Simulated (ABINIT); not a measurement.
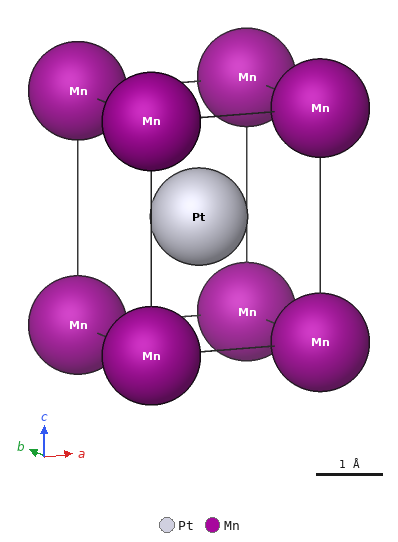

Figure 1. The input geometry (spheres-only view of the cell of the calculation, seen slightly off an axis). An atom can appear more than once, as a periodic image.

## Single-point calculation, with input and output: MnPt

MnPt (P4/mmm, 2 atoms in the cell), computed with Kohn-Sham DFT of a periodic cell, PBE, JTH PAW PBE v2.0 (ABINIT 10.8.3).

The structure derives from an entry of the Crystallography Open Database.

Input
```
pp_dirpath "./"
pseudos "Pt.GGA_PBE-JTH.xml, Mn.GGA_PBE-JTH.xml"

acell 5.3479249327 5.3479249327 6.9163976161
rprim
     1.0000000000     0.0000000000     0.0000000000
     0.0000000000     1.0000000000     0.0000000000
     0.0000000000     0.0000000000     1.0000000000
ntypat 2
znucl 78 25
natom 2
typat 1 2
xcart
     1.4150000000     1.4150000000     1.8300000000
     0.0000000000     0.0000000000     0.0000000000 Angstrom

ecut 26.0
pawecutdg 48.0
pawxcdev 0

kptopt 3
ngkpt 4 4 3
nshiftk 1
shiftk 0.0 0.0 0.0

ixc 11

nband 36
occopt 3
tsmear 0.00183747

nsppol 1
nspinor 2
nspden 4
spinat
     0.0000000000     0.0000000000     0.0000000000
     0.0000000000     0.0000000000     4.0000000000
nsym 1
pawspnorb 0

nstep 80
tolvrs 1.0e-9

iomode 3
prtwf 0
prteig 0
prtebands 0
enunit 1
prtden 1
prtvha 1
prtvclmb 1
prtpot 1
```

Launched with:
```bash
abinit run.abi > log 2>&1
```

Output
```
.Version 10.8.3 of ABINIT
 Symmetries : space group P1 (#  1); Bravais aP (primitive triclinic)
================================================================================
 Values of the parameters that define the memory need of the present run
     intxc =       0    ionmov =       0      iscf =      17    lmnmax =      18
     lnmax =       6     mgfft =      32  mpssoang =       3    mqgrid =    3001
     natom =       2  nloc_mem =       2    nspden =       4   nspinor =       2
    nsppol =       1      nsym =       1    n1xccc =       1    ntypat =       2
    occopt =       3   xclevel =       2
       mpw =        1272          nfft =       23328          nkpt =          48
 PAW method is used; the additional fine FFT grid is defined by:
   mgfftf=        45    nfftf =     58320
================================================================================
================================================================================

--------------------------------------------------------------------------------
------------- Echo of variables that govern the present computation ------------
--------------------------------------------------------------------------------
 -outvars: echo values of preprocessed input variables --------
            acell      5.3479249327E+00  5.3479249327E+00  6.9163976161E+00 Bohr
              amu      1.95080000E+02  5.49380500E+01
             ecut      2.60000000E+01 Hartree
           enunit           1
              ixc          11
           kptopt           3
         kptrlatt        4    0    0      0    4    0      0    0    3
          kptrlen      2.07491928E+01
            natom           2
            nband          36
            ngfft          27      27      32
          ngfftdg          36      36      45
             nkpt          48
           nspden           4
          nspinor           2
            nstep          80
             nsym           1
           ntypat           2
           occopt           3
        pawecutdg      4.80000000E+01 Hartree
         pawxcdev           0
        prtebands           0
           prteig           0
           prtpot           1
         prtvclmb           1
           prtvha           1
            prtwf           0
          spgroup           1
           spinat      0.0000000000E+00  0.0000000000E+00  0.0000000000E+00
                       0.0000000000E+00  0.0000000000E+00  4.0000000000E+00
           tolvrs      1.00000000E-09
           tsmear      1.83747000E-03 Hartree
            typat      1  2
           useylm           1
           xangst      1.4150000000E+00  1.4150000000E+00  1.8300000000E+00
                       0.0000000000E+00  0.0000000000E+00  0.0000000000E+00
            xcart      2.6739624682E+00  2.6739624682E+00  3.4581988104E+00
                       0.0000000000E+00  0.0000000000E+00  0.0000000000E+00
             xred      5.0000000034E-01  5.0000000034E-01  5.0000000034E-01
                       0.0000000000E+00  0.0000000000E+00  0.0000000000E+00
            znucl       78.00000   25.00000

================================================================================

 chkinp: Checking input parameters for consistency.

================================================================================
== DATASET  1 ==================================================================

--- !DatasetInfo
iteration_state: {dtset: 1, }
dimensions: {natom: 2, nkpt: 48, mband: 36, nsppol: 1, nspinor: 2, nspden: 4, mpw: 1272, }
cutoff_energies: {ecut:  26.0, pawecutdg:  48.0, }
electrons: {nelect:   2.50000000E+01, charge:   0.00000000E+00, occopt:   3.00000000E+00, tsmear:   1.83747000E-03, }
meta: {optdriver: 0, ionmov: 0, optcell: 0, iscf: 17, paral_kgb: 0, }
...

 Exchange-correlation functional for the present dataset will be:
  GGA: Perdew-Burke-Ernzerhof functional - ixc=11
  J.P.Perdew, K.Burke, M.Ernzerhof, PRL 77, 3865 (1996)

 Real(R)+Recip(G) space primitive vectors, cartesian coordinates (Bohr,Bohr^-1):
 R(1)=  5.3479249  0.0000000  0.0000000  G(1)=  0.1869884  0.0000000  0.0000000
 R(2)=  0.0000000  5.3479249  0.0000000  G(2)=  0.0000000  0.1869884  0.0000000
 R(3)=  0.0000000  0.0000000  6.9163976  G(3)=  0.0000000  0.0000000  0.1445839
 Unit cell volume ucvol=  1.9781105E+02 bohr^3
 Angles (23,13,12)=  9.00000000E+01  9.00000000E+01  9.00000000E+01 degrees

 Coarse grid specifications (used for wave-functions):

 getcut: wavevector=  0.0000  0.0000  0.0000  ngfft=  27  27  32
         ecut(hartree)=     26.000   => boxcut(ratio)=   2.01566

 Fine grid specifications (used for densities):

 getcut: wavevector=  0.0000  0.0000  0.0000  ngfft=  36  36  45
         ecut(hartree)=     48.000   => boxcut(ratio)=   2.03980

--- Pseudopotential description ------------------------------------------------
- pspini: atom type   1  psp file is ./Pt.GGA_PBE-JTH.xml
 Pseudopotential format is: paw10
 basis_size (lnmax)=  6 (lmn_size= 18), orbitals=   0   0   1   1   2   2
 Spheres core radius: rc_sph= 2.51621648
 Shapefunction is SIN type: shapef(r)=[sin(pi*r/rshp)/(pi*r/rshp)]**2
 Radius for shape functions =  2.25451594
 Compensation charge density is not taken into account in XC energy/potential

- pspini: atom type   2  psp file is ./Mn.GGA_PBE-JTH.xml
 Pseudopotential format is: paw10
 basis_size (lnmax)=  6 (lmn_size= 18), orbitals=   0   0   1   1   2   2
 Spheres core radius: rc_sph= 2.11191681
 Shapefunction is SIN type: shapef(r)=[sin(pi*r/rshp)/(pi*r/rshp)]**2
 Radius for shape functions =  1.80270168
 Compensation charge density is not taken into account in XC energy/potential

   1.54334625E+03                                ecore*ucvol(ha*bohr**3)
--------------------------------------------------------------------------------

================================================================================

--- !BeginCycle
iteration_state: {dtset: 1, }
solver: {iscf: 17, nstep: 80, nline: 4, wfoptalg: 10, }
tolerances: {tolvrs: 1.00E-09, }
...

     iter   Etot(hartree)      deltaE(h)  residm     nres2   difmagsph maxmagsph
 ETOT  1  -130.04506806614    -1.300E+02 1.129E+01 2.581E+01 2.463E+00 2.463E+00
 ETOT  2  -131.88439587659    -1.839E+00 7.394E-02 7.105E+00 6.651E-01 3.128E+00
 ETOT  3  -131.92008009791    -3.568E-02 1.180E-01 3.874E+01 7.177E-01 2.410E+00
 ETOT  4  -131.85130927766     6.877E-02 2.366E-02 7.802E-01 7.031E-01 3.113E+00
 ETOT  5  -131.85808198389    -6.773E-03 1.102E-02 4.388E-01 7.040E-02 3.184E+00
 ETOT  6  -131.85857784209    -4.959E-04 1.694E-03 2.555E-01 6.485E-02 3.210E+00
 ETOT  7  -131.85915561243    -5.778E-04 1.733E-03 1.230E-01 9.978E-03 3.216E+00
 ETOT  8  -131.85951852074    -3.629E-04 5.487E-04 3.979E-02 5.180E-02 3.268E+00
 ETOT  9  -131.85953933576    -2.082E-05 5.834E-04 1.717E-02 1.857E-03 3.267E+00
 ETOT 10  -131.85957190532    -3.257E-05 4.178E-04 1.440E-03 1.472E-02 3.282E+00
 ETOT 11  -131.85957805316    -6.148E-06 3.269E-04 6.716E-04 2.642E-03 3.285E+00
 ETOT 12  -131.85957955195    -1.499E-06 4.008E-04 1.061E-04 4.175E-03 3.289E+00
 ETOT 13  -131.85957983544    -2.835E-07 2.484E-04 1.541E-05 3.098E-04 3.289E+00
 ETOT 14  -131.85957990814    -7.270E-08 4.263E-04 2.802E-06 3.440E-04 3.289E+00
 ETOT 15  -131.85957993418    -2.604E-08 2.634E-04 1.933E-06 1.950E-04 3.290E+00
 ETOT 16  -131.85957994014    -5.963E-09 4.288E-04 9.883E-07 1.490E-04 3.290E+00
 ETOT 17  -131.85957994398    -3.832E-09 2.687E-04 1.039E-07 1.487E-04 3.290E+00
 ETOT 18  -131.85957994479    -8.145E-10 4.003E-04 2.975E-08 2.402E-05 3.290E+00
 ETOT 19  -131.85957994499    -1.984E-10 2.548E-04 9.675E-09 1.040E-05 3.290E+00
 ETOT 20  -131.85957994498     4.633E-12 3.426E-04 4.725E-10 6.369E-06 3.290E+00

 At SCF step   20       nres2   =  4.73E-10 < tolvrs=  1.00E-09 =>converged.

 Cartesian components of stress tensor (hartree/bohr^3)
  sigma(1 1)=  1.19613158E-04  sigma(3 2)=  1.50824229E-11
  sigma(2 2)=  1.19612904E-04  sigma(3 1)= -7.28232593E-11
  sigma(3 3)= -2.08470436E-04  sigma(2 1)= -1.17218869E-10

--- !ResultsGS
iteration_state: {dtset: 1, }
comment   : Summary of ground state results
lattice_vectors:
- [  5.3479249,   0.0000000,   0.0000000, ]
- [  0.0000000,   5.3479249,   0.0000000, ]
- [  0.0000000,   0.0000000,   6.9163976, ]
lattice_lengths: [   5.34792,    5.34792,    6.91640, ]
lattice_angles: [ 90.000,  90.000,  90.000, ] # degrees, (23, 13, 12)
lattice_volume:   1.9781105E+02
convergence: {deltae:  4.633E-12, res2:  4.725E-10, residm:  3.426E-04, diffor: null, }
etotal    :  -1.31859580E+02
entropy   :   0.00000000E+00
fermie    :   3.16966196E-01
cartesian_stress_tensor: # hartree/bohr^3
- [  1.19613158E-04,  -1.17218869E-10,  -7.28232593E-11, ]
- [ -1.17218869E-10,   1.19612904E-04,   1.50824229E-11, ]
- [ -7.28232593E-11,   1.50824229E-11,  -2.08470436E-04, ]
pressure_GPa:  -3.0162E-01
xred      :
- [  5.0000E-01,   5.0000E-01,   5.0000E-01, Pt]
- [  0.0000E+00,   0.0000E+00,   0.0000E+00, Mn]
cartesian_forces: # hartree/bohr
- [ -8.00520606E-07,   9.10692841E-09,   9.18505448E-09, ]
- [  8.00520606E-07,  -9.10692841E-09,  -9.18505448E-09, ]
force_length_stats: {min:   8.00625095E-07, max:   8.00625095E-07, mean:   8.00625095E-07, }
...

 Integrated electronic and magnetization densities in atomic spheres:
 ------------------------------------------------------------------------------------------------------------
 Radius=ratsph(iatom), smearing ratsm=  0.0000. mag(i)=approximate local magnetic moment.
    Atom    Radius     Total density      |mag|      mag(x)      mag(y)      mag(z)    mag(theta)  mag(phi)
    1 Pt   2.51622        8.627618      0.306089   -0.003524    0.000833    0.306068    0.677748  166.705135
    2 Mn   2.11192       13.114330      3.289982   -0.037872    0.008940    3.289751    0.677697  166.718264
 ------------------------------------------------------------------------------------------------------------
 Total magnetization (spheres)
 (cart.coord.)                                     -0.041396    0.009772    3.595819
 (sph.coord.)                           3.596071                                        0.677701  166.717147
 Total magnetization (exact)
 (cart.coord.)                                     -0.042501    0.010032    3.691762
 (sph.coord.)                           3.692020                                        0.677713  166.718912

================================================================================

 ----iterations are completed or convergence reached----

 Mean square residual over all n,k,spin=   25.645E-08; max=  34.260E-05
 reduced coordinates (array xred) for    2 atoms
       0.500000000338      0.500000000338      0.500000000341
       0.000000000000      0.000000000000      0.000000000000
 rms dE/dt=  2.4722E-06; max dE/dt=  4.2780E-06; dE/dt below (all hartree)
    1       0.000004278019     -0.000000014429     -0.000000070498
    2      -0.000004284230      0.000000082977      0.000000056557

 cartesian coordinates (angstrom) at end:
    1      1.41500000000000     1.41500000000000     1.83000000000000
    2      0.00000000000000     0.00000000000000     0.00000000000000

 cartesian forces (hartree/bohr) at end:
    1     -0.00000080052061     0.00000000910693     0.00000000918505
    2      0.00000080052061    -0.00000000910693    -0.00000000918505
 frms,max,avg= 4.6224111E-07 8.0052061E-07   5.807E-10 -6.409E-09  1.008E-09 h/b

 cartesian forces (eV/Angstrom) at end:
    1     -0.00004116442466     0.00000046829709     0.00000047231449
    2      0.00004116442466    -0.00000046829709    -0.00000047231449
 frms,max,avg= 2.3769394E-05 4.1164425E-05   2.986E-08 -3.296E-07  5.182E-08 e/A
 length scales=  5.347924932700  5.347924932700  6.916397616100 bohr
              =  2.829999998085  2.829999998085  3.659999997501 angstroms
 Fermi (or HOMO) energy (eV) =   8.62509   Average Vxc (eV)= -12.09152
 Eigenvalues (   eV  ) for nkpt=  48  k points:
 kpt#   1, nband= 36, wtk=  0.02083, kpt=  0.0000  0.0000  0.0000 (reduced coord)
 -72.17258  -68.46775  -40.90265  -40.85912  -40.85912  -37.30119  -37.21527  -37.21527
  -0.69090   -0.46417    2.56600    2.60820    3.10034    3.14697    5.35865    5.35865
   6.11652    6.11652    6.13670    6.64285    7.31013    7.34498    8.16443    8.58970
   8.58970    9.00142   10.19392   11.06639   11.07771   11.07771   11.58402   11.86851
  18.90266   19.22007   19.22007   19.58845
 prteigrs : prtvol=0 or 1, do not print more k-points.

--- !EnergyTerms
iteration_state     : {dtset: 1, }
comment             : Components of total free energy in Hartree
kinetic             :  2.04972138666385E+01
hartree             :  2.66642249635115E+01
xc                  : -6.60394185937925E+00
Ewald energy        : -9.96213018048359E+01
psp_core            :  7.80212337279289E+00
local_psp           : -7.50273047085398E+01
PAW spherical_terms : -5.56995416841143E+00
internal            : -1.31858940338223E+02
'-kT*entropy'       : -6.30111986912065E-04
total_energy        : -1.31859570450210E+02
total_energy_eV     : -3.58808170174982E+03
...

--- !EnergyTermsDC
iteration_state     : {dtset: 1, }
comment             : '"Double-counting" decomposition of free energy'
band_energy         : -1.04288850180712E+01
Ewald energy        : -9.96213018048359E+01
psp_core            :  7.80212337279289E+00
xc_dc               : -2.50807782696544E+01
PAW spherical_terms : -4.53010811322896E+00
internal            : -1.31858949832998E+02
'-kT*entropy'       : -6.30111986912065E-04
total_energy_dc     : -1.31859579944984E+02
total_energy_dc_eV  : -3.58808196011578E+03
...

--- !EnergyTermsWithPAWCore
iteration_state     : {dtset: 1, }
comment             : 'Components of total free energy, including PAW core contributions'
Total energy        : -1.95723970499927E+04
Total energy DC     : -1.95723970594875E+04
Total energy (eV)   : -5.32592055887051E+05
Total energy DC (eV): -5.32592056145417E+05
...

 Cartesian components of stress tensor (hartree/bohr^3)
  sigma(1 1)=  1.19613158E-04  sigma(3 2)=  1.50824229E-11
  sigma(2 2)=  1.19612904E-04  sigma(3 1)= -7.28232593E-11
  sigma(3 3)= -2.08470436E-04  sigma(2 1)= -1.17218869E-10

-Cartesian components of stress tensor (GPa)         [Pressure= -3.0162E-01 GPa]
- sigma(1 1)=  3.51914060E+00  sigma(3 2)=  4.43740202E-07
- sigma(2 2)=  3.51913313E+00  sigma(3 1)= -2.14253426E-06
- sigma(3 3)= -6.13341199E+00  sigma(2 1)= -3.44869818E-06

== END DATASET(S) ==============================================================
================================================================================

 -outvars: echo values of variables after computation  --------
            acell      5.3479249327E+00  5.3479249327E+00  6.9163976161E+00 Bohr
           etotal     -1.3185957994E+02
            fcart     -8.0052060632E-07  9.1069284074E-09  9.1850544818E-09
                       8.0052060632E-07 -9.1069284074E-09 -9.1850544818E-09
           strten      1.1961315792E-04  1.1961290386E-04 -2.0847043623E-04
                       1.5082422893E-11 -7.2823259305E-11 -1.1721886870E-10
           xangst      1.4150000000E+00  1.4150000000E+00  1.8300000000E+00
                       0.0000000000E+00  0.0000000000E+00  0.0000000000E+00
             xred      5.0000000034E-01  5.0000000034E-01  5.0000000034E-01
                       0.0000000000E+00  0.0000000000E+00  0.0000000000E+00
 Calculation completed.
```

Key numbers

- outcome: converged
- space group (tolerance 0.01 Å): P4/mmm (123)
- electrons treated: 25
- free energy: −3588.0820 eV
- Fermi energy: 8.625 eV
- gap on the k-point mesh: none (metallic)
- pressure: −0.30 GPa
- largest force (length of the vector): under 0.001 eV/Å
- hardware: 1 thread of Arm Neoverse V2, 24 GiB of memory available, shared host
- wall time: 5.9 min
- peak memory: 0.3 GiB

Notes

The k-point mesh is coarse for a cell of this size, so the results may not be converged.
